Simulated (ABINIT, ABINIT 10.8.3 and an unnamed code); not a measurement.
# Li3OCl (Pm-3m): one GW calculation in two programs

At matched settings, how closely do two programs agree for Li3OCl (Pm-3m)?

Main program and level: ABINIT 10.8.3 and the unnamed code; PBEsol and many-body steps on it, plane waves.

### Step 1. The starting structure

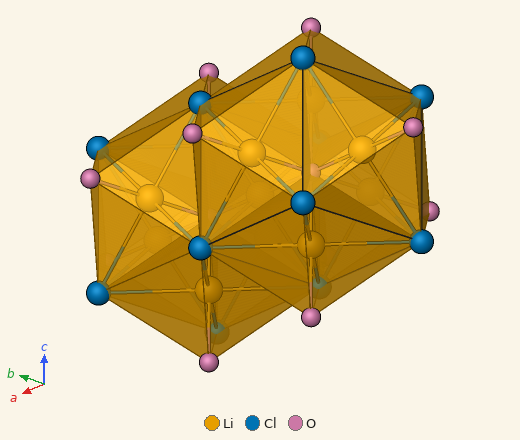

The cell as given, from a free direction (lithium orange, chlorine blue, oxygen pink). 2×1×1 cells are drawn. Some periodic images of atoms are drawn too.

The cell and positions are those that the Materials Project relaxed with its own functionals (PBE, PBE+U or r2SCAN), kept fixed.

### Step 2. Empty states on the mesh, 4×4×4 mesh, 154 bands

This step: ABINIT 10.8.3; DFT, PBEsol, plane waves, norm-conserving pseudopotentials.

The sums over transitions need many empty states on a uniform mesh; this step solves for them.

Input file run.abi:

```
acell 3*1.0 Angstrom
rprim 
  3.908337000000 0.000000000000 0.000000000000
  0.000000000000 3.908337000000 0.000000000000
  0.000000000000 0.000000000000 3.908337000000
ntypat 3
znucl 3 17 8
natom 5
typat 1 1 1 2 3
xred 
  0.000000000000 0.500000000000 0.500000000000
  0.500000000000 0.000000000000 0.500000000000
  0.500000000000 0.500000000000 0.000000000000
  0.000000000000 0.000000000000 0.000000000000
  0.500000000000 0.500000000000 0.500000000000
pp_dirpath "pseudos"
pseudos "Li.upf, Cl.upf, O.upf"
ecut 36
ngkpt 4 4 4
nshiftk 1
shiftk 0 0 0
kptopt 1
chksymbreak 0
irdden 1
istwfk *1
nband 154
prtvol 0
optdriver 6
gwr_task "HDIAGO"
paral_kgb 0
occopt 1
indata_prefix "in"
outdata_prefix "out"
tmpdata_prefix "tmp"
```

On the command line:

```sh
$ OMP_NUM_THREADS=1 mpirun -n 4 abinit run.abi > log
```

What it wrote:

```text
.Version 10.8.3 of ABINIT. v10.8.2 released Aug 2026.

 Symmetries : space group Pm -3 m (#221); Bravais cP (primitive cubic)
[... echo of the input left out ...]
== DATASET  1 ==================================================================
-   mpi_nproc: 4, omp_nthreads: 1 (-1 if OMP is not activated)

--- !DatasetInfo
iteration_state: {dtset: 1, }
dimensions: {natom: 5, nkpt: 10, mband: 154, nsppol: 1, nspinor: 1, nspden: 1, mpw: 4224, }
cutoff_energies: {ecut:  36.0, pawecutdg:  -1.0, }
[...]
Indirect band gap semiconductor
 Fundamental gap:     4.610 (eV)
   VBM:     1.281 (eV) at k: [ 5.0000E-01,  5.0000E-01,  0.0000E+00]
   CBM:     5.892 (eV) at k: [ 0.0000E+00,  0.0000E+00,  0.0000E+00]
 Direct gap:         4.712 (eV) at k: [ 5.0000E-01,  5.0000E-01,  0.0000E+00]

== END DATASET(S) ==============================================================
================================================================================

 -outvars: echo values of variables after computation  --------
           etotal      0.0000000000E+00
            nband         154
             nkpt          10
          spgroup         221
 [... the other variables as echoed above ...]

 Calculation completed.
```

Wall time 3 min (4 MPI ranks of Intel Xeon Platinum 8259CL at 2.50GHz (Skylake/Cascade Lake), shared host); peak memory 4 GiB; 12 min of CPU time.

This step gave:

```yaml
gap: 4.610 eV
k_of_the_valence_top: 0.5, 0.5, 0
k_of_the_conduction_bottom: 0, 0, 0
least_direct_gap: 4.712 eV
k_points_computed: 10
lowest_point_of_the_top_converged_band_above_the_valence_top: 90.9367 eV
```

On this mesh the gap is 4.610 eV.

The density comes from a self-consistent run that is not shown.

### Step 3. Screening, 4×4×4 mesh, 66 bands, screening to 114.3 eV

The RPA dielectric matrix is built and inverted for each q.

This step: RPA screening on PBEsol, plane waves, norm-conserving pseudopotentials.

Changes to run.abi since step 2:

```diff
@@ -23,10 +23,11 @@
 chksymbreak 0
-irdden 1
 istwfk *1
-nband 154
-prtvol 0
-optdriver 6
-gwr_task "HDIAGO"
-paral_kgb 0
 occopt 1
+irdwfk 1
+optdriver 3
+nband 66
+ecuteps 4.2
+inclvkb 2
+awtr 1
+symchi 1
 indata_prefix "in"
```

What it wrote:

```text
.Version 10.8.3 of ABINIT. v10.8.2 released Aug 2026.

 Symmetries : space group Pm -3 m (#221); Bravais cP (primitive cubic)
[... echo of the input left out ...]
== DATASET  1 ==================================================================
-   mpi_nproc: 4, omp_nthreads: 1 (-1 if OMP is not activated)

--- !DatasetInfo
iteration_state: {dtset: 1, }
dimensions: {natom: 5, nkpt: 10, mband: 66, nsppol: 1, nspinor: 1, nspden: 1, mpw: 4224, }
cutoff_energies: {ecut:  36.0, pawecutdg:  -1.0, }
electrons: {nelect:   2.20000000E+01, charge:   0.00000000E+00, occopt:   1.00000000E+00, tsmear:   1.00000000E-02, }

 SCREENING: Calculation of the susceptibility and dielectric matrices

 Based on a program developped by R.W. Godby, V. Olevano, G. Onida, and L. Reining.
 Incorporated in ABINIT by V. Olevano, G.-M. Rignanese, and M. Torrent.
.Using double precision arithmetic ; gwpc =  8

[... cell and pseudopotentials left out ...]
--------------------------------------------------------------------------------

 ==== K-mesh for the wavefunctions ====
 Number of points in the irreducible wedge :    10
[... list of points left out ...]
 Together with 48 symmetry operations and time-reversal symmetry
 yields    64 points in the full Brillouin Zone.

 ==== Q-mesh for the screening function ====
 Number of points in the irreducible wedge :    10
[... list of points left out ...]
 Together with 48 symmetry operations and time-reversal symmetry
 yields    64 points in the full Brillouin Zone.

 setmesh: FFT mesh size selected  =    27x   27x   27
          total number of points  =        19683

 vcoul_init : cutoff-mode = AUXILIARY_FUNCTION
 q-points for optical limit:   1
     1)      0.000010    0.000020    0.000030

- screening: taking advantage of time-reversal symmetry
- Maximum band index for partially occupied states nbvw = 11
- Remaining bands to be divided among processors   nbcw = 55
- Number of bands treated by each node ~13

 Number of electrons calculated from density =   22.0000; Expected =   22.0000
 average of density, n =  0.054607
 r_s =    1.6351
 omega_plasma =   22.5414 [eV]

 calculating chi0 at frequencies [eV] :
  1    0.000000E+00    0.000000E+00
  2    0.000000E+00    2.254139E+01

--------------------------------------------------------------------------------
  q-point number  1        q = ( 0.000000, 0.000000, 0.000000) [r.l.u.]
--------------------------------------------------------------------------------
[... chi0 elements left out ...]
 For q-point:  0.000010 0.000020 0.000030
  dielectric constant =   3.0142
  dielectric constant without local fields =   3.3988

  Average fulfillment of the sum rule on Im[epsilon] for q-point    1 :     53.18  [%]
[... wings left out ...]
  q-point number  2        q = ( 0.250000, 0.000000, 0.000000) [r.l.u.]
--------------------------------------------------------------------------------
[... chi0 elements left out ...]
  Average fulfillment of the sum rule on Im[epsilon] for q-point    2 :     66.41  [%]

 [... 8 further q-points ...]
```

The job ended after 33 s (4 MPI ranks; peak memory 0.84 GiB).

Numbers from this step:

```
ε∞ with local fields, on this mesh, along the program's q direction : 3.014
the same without local fields                                       : 3.399
plasma frequency                                                    : 22.54 eV
plane waves in the screening matrix                                 : 171
```

Local fields lower ε∞ by 11 %. On a Γ-centred mesh this coarse the value itself is usually too large, while a short band sum pulls it down.

### Step 4. ABINIT, norm-conserving, Godby-Needs plasmon pole

The self-energy is evaluated for the states that the input lists, and the levels follow from it, in one-shot runs by the linearised quasiparticle equation.

This step: G0W0 on PBEsol, plane waves, norm-conserving pseudopotentials.

Changes to run.abi since step 3:

```diff
@@ -26,8 +26,17 @@
 irdwfk 1
-optdriver 3
+optdriver 4
 nband 66
+gwcalctyp 0
+ecutsigx 36
+symsigma 1
+nkptgw 2
+kptgw 
+  0.5000000000 0.5000000000 0.0000000000
+  0.0000000000 0.0000000000 0.0000000000
+bdgw 
+  10 13
+  9 14
 ecuteps 4.2
-inclvkb 2
-awtr 1
-symchi 1
+irdscr 1
+ppmodel 1
 indata_prefix "in"
```

What it wrote:

```text
.Version 10.8.3 of ABINIT. v10.8.2 released Aug 2026.

 Symmetries : space group Pm -3 m (#221); Bravais cP (primitive cubic)
[... echo of the input left out ...]
== DATASET  1 ==================================================================
-   mpi_nproc: 4, omp_nthreads: 1 (-1 if OMP is not activated)

--- !DatasetInfo
iteration_state: {dtset: 1, }
dimensions: {natom: 5, nkpt: 10, mband: 66, nsppol: 1, nspinor: 1, nspden: 1, mpw: 4224, }
cutoff_energies: {ecut:  36.0, pawecutdg:  -1.0, }
electrons: {nelect:   2.20000000E+01, charge:   0.00000000E+00, occopt:   1.00000000E+00, tsmear:   1.00000000E-02, }

 SIGMA: Calculation of the GW corrections

 Based on a program developped by R.W. Godby, V. Olevano, G. Onida, and L. Reining.
 Incorporated in ABINIT by V. Olevano, G.-M. Rignanese, and M. Torrent.
.Using double precision arithmetic ; gwpc =  8

[... cell and pseudopotentials left out ...]
--------------------------------------------------------------------------------

 ==== K-mesh for the wavefunctions ====
 Number of points in the irreducible wedge :    10
[... list of points left out ...]
 Together with 48 symmetry operations and time-reversal symmetry
 yields    64 points in the full Brillouin Zone.

 ==== Q-mesh for screening function ====
 Number of points in the irreducible wedge :    10
[... list of points left out ...]
 Together with 48 symmetry operations and time-reversal symmetry
 yields    64 points in the full Brillouin Zone.

 vcoul_init : cutoff-mode = AUXILIARY_FUNCTION
 q-points for optical limit:   1
     1)      0.000010    0.000020    0.000030
 setmesh: FFT mesh size selected  =    40x   40x   40
          total number of points  =        64000

 Number of electrons calculated from density =   22.0000; Expected =   22.0000
 average of density, n =  0.054607
 r_s =    1.6351
 omega_plasma =   22.5414 [eV]

 === KS Band Gaps ===
  >>>> For spin  1
   Minimum direct gap =   4.7122 [eV], located at k-point      :   0.5000  0.5000  0.0000
   Fundamental gap    =   4.6105 [eV], Top of valence bands at :   0.5000  0.5000  0.0000
                                       Bottom of conduction at :   0.0000  0.0000  0.0000
 SIGMA fundamental parameters:
 PLASMON POLE MODEL  1
 number of plane-waves for SigmaX                 4139
 number of plane-waves for SigmaC and W            171
 number of plane-waves for wavefunctions          4139
 number of bands                                    66
 number of independent spin polarizations            1
 number of spinorial components                      1
 number of k-points in IBZ                          10
 number of q-points in IBZ                          10
 number of symmetry operations                      48
 number of k-points in BZ                           64
 number of q-points in BZ                           64
 number of frequencies for dSigma/dE                 9
 frequency step for dSigma/dE [eV]                0.25
 number of omega for Sigma on real axis              0
 max omega for Sigma on real axis  [eV]           0.00
 zcut for avoiding poles [eV]                     0.10

 EPSILON^-1 parameters (SCR file):
 dimension of the eps^-1 matrix on file            171
 dimension of the eps^-1 matrix used               171
 number of plane-waves for wavefunctions          4139
 number of bands                                    66
 number of q-points in IBZ                          10
 number of frequencies                               2
 number of real frequencies                          1
 number of imag frequencies                          1

 matrix elements of self-energy operator (all in [eV])

 Perturbative Calculation

--- !SelfEnergy_ee
iteration_state: {dtset: 1, }
kpoint     : [   0.500,    0.500,    0.000, ]
spin       : 1
KS_gap     :    4.712
QP_gap     :    6.854
Delta_QP_KS:    2.142
data: !SigmaeeData |
     Band     E0 <VxcDFT>   SigX SigC(E0)      Z dSigC/dE  Sig(E)    E-E0       E
       10   1.281 -18.122 -23.553   4.088   0.779  -0.283 -19.168  -1.047   0.235
       11   1.281 -18.122 -23.553   4.088   0.779  -0.283 -19.168  -1.047   0.235
       12   5.994  -8.285  -3.738  -3.258   0.850  -0.177  -7.189   1.095   7.089
       13   7.931  -9.949  -5.125  -3.274   0.843  -0.186  -8.642   1.308   9.238

--- !SelfEnergy_ee
iteration_state: {dtset: 1, }
kpoint     : [   0.000,    0.000,    0.000, ]
spin       : 1
KS_gap     :    5.114
QP_gap     :    7.289
Delta_QP_KS:    2.175
data: !SigmaeeData |
     Band     E0 <VxcDFT>   SigX SigC(E0)      Z dSigC/dE  Sig(E)    E-E0       E
        9   0.778 -17.306 -22.721   3.975   0.780  -0.282 -18.429  -1.124  -0.346
       10   0.778 -17.306 -22.721   3.975   0.780  -0.282 -18.429  -1.124  -0.346
       11   0.778 -17.306 -22.721   3.975   0.780  -0.282 -18.429  -1.124  -0.346
       12   5.892  -9.939  -5.408  -3.281   0.841  -0.189  -8.887   1.052   6.944
       13   8.154  -8.619  -3.889  -3.330   0.847  -0.181  -7.433   1.187   9.340
       14   8.154  -8.619  -3.889  -3.330   0.847  -0.181  -7.433   1.187   9.340

== END DATASET(S) ==============================================================
================================================================================

 -outvars: echo values of variables after computation  --------
           etotal      0.0000000000E+00
            nband          66
             nkpt          10
          spgroup         221
 [... the other variables as echoed above ...]

 Calculation completed.
```

It took 15 s on 4 MPI ranks; peak memory 0.74 GiB.

Numbers from this step:

```yaml
g0w0_gap_on_the_points_computed: 6.709 eV
starting_gap_on_the_mesh: 4.610 eV
k_of_the_valence_top: 0.5, 0.5, 0
k_of_the_conduction_bottom: 0, 0, 0
z_at_the_valence_top: 0.779
z_at_the_conduction_bottom: 0.841
least_direct_g0w0_gap_on_the_computed_points: 6.854 eV
```

The gap on the mesh goes from 4.61 eV to 6.71 eV, a correction of +2.10 eV.

### Step 5. Screening, 4×4×4 mesh, 66 bands, screening to 114.3 eV

This step: RPA screening on PBEsol, plane waves, norm-conserving pseudopotentials.

Changes to run.abi since step 4:

```diff
@@ -26,17 +26,14 @@
 irdwfk 1
-optdriver 4
+optdriver 3
 nband 66
-gwcalctyp 0
-ecutsigx 36
-symsigma 1
-nkptgw 2
-kptgw 
-  0.5000000000 0.5000000000 0.0000000000
-  0.0000000000 0.0000000000 0.0000000000
-bdgw 
-  10 13
-  9 14
 ecuteps 4.2
-irdscr 1
-ppmodel 1
+inclvkb 2
+awtr 1
+symchi 1
+gwcalctyp 2
+nfreqre 16
+freqremax 40 eV
+nfreqim 8
+spmeth 1
+nomegasf 120
 indata_prefix "in"
```

What it wrote:

```text
.Version 10.8.3 of ABINIT. v10.8.2 released Aug 2026.

 Symmetries : space group Pm -3 m (#221); Bravais cP (primitive cubic)
[... echo of the input left out ...]
== DATASET  1 ==================================================================
-   mpi_nproc: 4, omp_nthreads: 1 (-1 if OMP is not activated)

--- !DatasetInfo
iteration_state: {dtset: 1, }
dimensions: {natom: 5, nkpt: 10, mband: 66, nsppol: 1, nspinor: 1, nspden: 1, mpw: 4224, }
cutoff_energies: {ecut:  36.0, pawecutdg:  -1.0, }
electrons: {nelect:   2.20000000E+01, charge:   0.00000000E+00, occopt:   1.00000000E+00, tsmear:   1.00000000E-02, }

 SCREENING: Calculation of the susceptibility and dielectric matrices

 Based on a program developped by R.W. Godby, V. Olevano, G. Onida, and L. Reining.
 Incorporated in ABINIT by V. Olevano, G.-M. Rignanese, and M. Torrent.
.Using double precision arithmetic ; gwpc =  8

[... cell and pseudopotentials left out ...]
--------------------------------------------------------------------------------

 ==== K-mesh for the wavefunctions ====
 Number of points in the irreducible wedge :    10
[... list of points left out ...]
 Together with 48 symmetry operations and time-reversal symmetry
 yields    64 points in the full Brillouin Zone.

 ==== Q-mesh for the screening function ====
 Number of points in the irreducible wedge :    10
[... list of points left out ...]
 Together with 48 symmetry operations and time-reversal symmetry
 yields    64 points in the full Brillouin Zone.

 setmesh: FFT mesh size selected  =    27x   27x   27
          total number of points  =        19683

 vcoul_init : cutoff-mode = AUXILIARY_FUNCTION
 q-points for optical limit:   1
     1)      0.000010    0.000020    0.000030

- screening: taking advantage of time-reversal symmetry
- Maximum band index for partially occupied states nbvw = 11
- Remaining bands to be divided among processors   nbcw = 55
- Number of bands treated by each node ~13

 Number of electrons calculated from density =   22.0000; Expected =   22.0000
 average of density, n =  0.054607
 r_s =    1.6351
 omega_plasma =   22.5414 [eV]

 calculating chi0 at frequencies [eV] :
  1    0.000000E+00    0.000000E+00
  2    2.666667E+00    0.000000E+00
  3    5.333333E+00    0.000000E+00
[...]
23    0.000000E+00    5.740899E+01
 24    0.000000E+00    8.083248E+01

--------------------------------------------------------------------------------
  q-point number  1        q = ( 0.000000, 0.000000, 0.000000) [r.l.u.]
--------------------------------------------------------------------------------
[... chi0 elements left out ...]
  [... further frequencies ...]

 No. of calculated frequencies >  15, stop printing
 For q-point:  0.000010 0.000020 0.000030
  dielectric constant =   3.0240
  dielectric constant without local fields =   3.4098

  Average fulfillment of the sum rule on Im[epsilon] for q-point    1 :     53.19  [%]
[... wings left out ...]
  q-point number  2        q = ( 0.250000, 0.000000, 0.000000) [r.l.u.]
--------------------------------------------------------------------------------
[... chi0 elements left out ...]
  [... further frequencies ...]

 No. of calculated frequencies >  15, stop printing
  Average fulfillment of the sum rule on Im[epsilon] for q-point    2 :     66.41  [%]

 [... 8 further q-points ...]
```

Elapsed: 77 s, on 4 MPI ranks; peak memory 0.98 GiB.

Numbers from this step:

- ε∞ with local fields, on this mesh, along the program's q direction: 3.024
- the same without local fields: 3.410
- plasma frequency: 22.54 eV
- plane waves in the screening matrix: 171

(Continued in part 2 of 2.)

[Paths, hosts, dates, memory and timing lines, banners, echoed tables and standing remarks are left out of the program output.]

[Logs are printed without paths, hosts, clocks, repeated set-up lines and the standing remarks that a program may print on its own settings, such as how far it seeks lower states.]

[Runs of the session that timed out or met a known fault of the program may be left out.]

[Hosts, paths, dates, database ids (printed as entryN), source tags and the programs' standing remarks are cut or masked in the printed files.]

[G0W0 gaps are taken among the corrected bands and points alone; a level outside them can change the order at an edge.]

[Where the unnamed code stands beside ABINIT at settings called matched, ABINIT's density can come from a denser mesh and the files from another edition; pairs whose starting gaps differed by over 0.03 eV were left out, so agreement reads better than it is.]
